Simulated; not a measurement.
Mg$_{3}$O$_{3}$F (slab)

The calculation's input:

```
crystal:
  lattice:
    - [3.0085896314, 0.0, 0.0]
    - [0.0, 3.0085896314, 0.0]
    - [0.0, 0.0, 21.2799623077]
  atoms:
    - { symbol: Mg, position: [0.5, 0.5, 0.1879702578] }
    - { symbol: O, position: [0.0, 0.0, 0.1879702578] }
    - { symbol: Mg, position: [0.0, 0.0, 0.2881792351] }
    - { symbol: O, position: [0.5, 0.5, 0.2877217412] }
    - { symbol: Mg, position: [0.5, 0.5, 0.3867964645] }
    - { symbol: O, position: [0.0, 0.0, 0.3890966623] }
    - { symbol: F, position: [0.25, 0.25, 0.52960443], spin: 1.0 }
basis:
  ecutwfc: 420
kpoints:
  mp_grid: { grid: [9, 9, 1] }
hamiltonian:
  xc: pbe
  pseudopotentials: { kind: paw, paw: { folder: soft_1 } }
scf:
  occupations: { method: gaussian, width: 0.05 }
output:
  forces: true
  eigenvalues: true
  populations: true
  write_density: true
  write_potential: true
  elf: true
  volumetric_format: npy
magnetization:
  spin_polarized: true
efield:
  axis: 3
  dipole_correction: true
  ramp_width: 0.04
```

Command:

```sh
dft run input.yaml --threads 1 --pin off --max-ram 3072MiB --backend cpu --events-out ev --progress --plain --runs-dir out
```

A point of a scan over the structure, not its minimum; not relaxed (largest force 1.2 eV/Å); PAW files of the earlier set (soft_1); spin-polarised.

Theory: DFT PBE, scalar-relativistic, plane waves, PAW.

The density is the valence pseudo-density of a PAW calculation; it isn't the true density close to the nuclei.

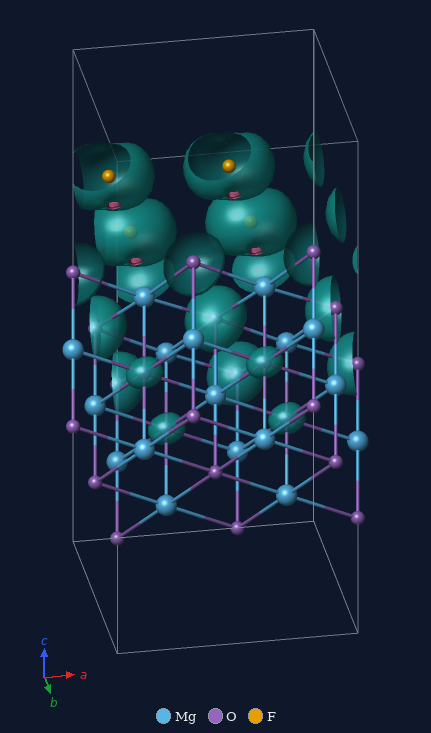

Figure 1. Isosurfaces of the spin density (up minus down) at +0.015 (teal) and −0.015 e/Å³ (pink), seen at an oblique angle. Sticks mark near contacts.

**Which atoms carry the moments, and with what signs?**

The spin density sits on F: +0.8 μB in one cell of 7 atoms, with smaller moments on other sites: O (up to +0.12 μB): a single local moment. The cell of the calculation (7 atoms) carries 1.0 μB of net spin moment.

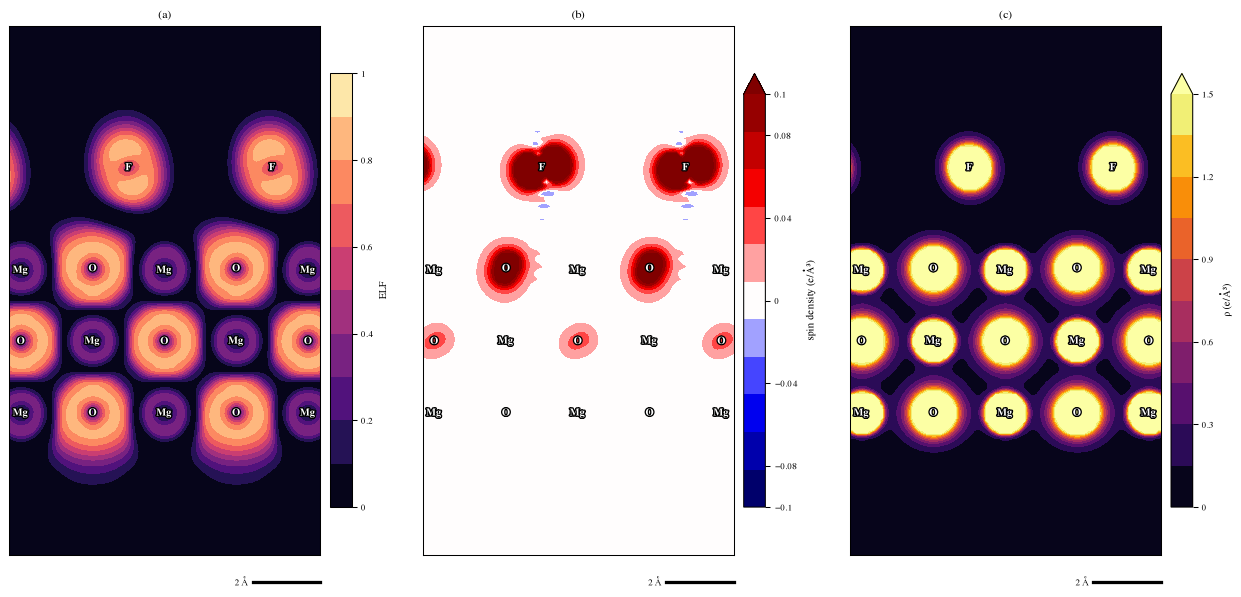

Figure 2. (a) electron localisation function; (b) spin density (up minus down); (c) valence electron density on the (11̄0) plane of the calculation cell, a cut from vacuum to vacuum.

**Interpret the plot.**

The plane passes through Mg, O and F nuclei. Mg–O (2.11 Å): ρ at the midpoint is about 0.33 e/Å³; the ELF peaks at about 0.80 in the valence shell of O, 0.7 Å from its nucleus, and is about 0.35 at the midpoint. O–F (3.17 Å): ρ is about 0.04 e/Å³ halfway; the ELF is about 0 at the midpoint: no localised pair shows between them. The density dies away to nearly zero in the vacuum.

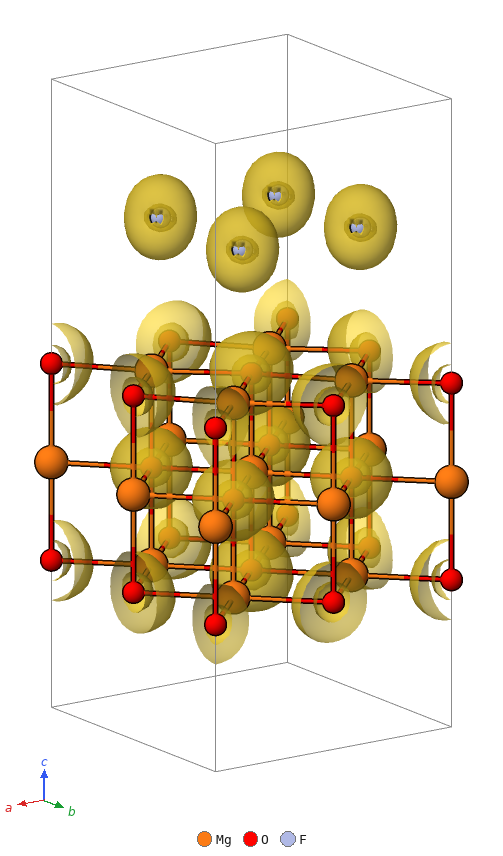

Figure 3. Isosurface of the electron localisation function at 0.75 (yellow), seen at an oblique angle. Core shells and regions of very low density are left out. Sticks mark near contacts.

**Where are the electrons localised?**

At this value the surface marks out one region wrapped around F (its valence shell) and three regions wrapped around O (the valence shell of each), counted in one cell of 7 atoms. Counts are for one cell; the picture repeats the cell along the surface. Along the contacts the grid gives the following. F–F (3.01 Å): the ELF is about 0 at the midpoint: no localised pair shows between them.

**Does the calculation make it a metal, or give it a gap?**

It is metallic or semimetallic at this level of theory: no gap opens.

Run time: the PBE single point behind this (7 atoms in its input) took 79 s of wall time on one thread of Arm Neoverse V2, with a peak memory of 0.51 GiB. The host was shared with other jobs. The program was a development build.
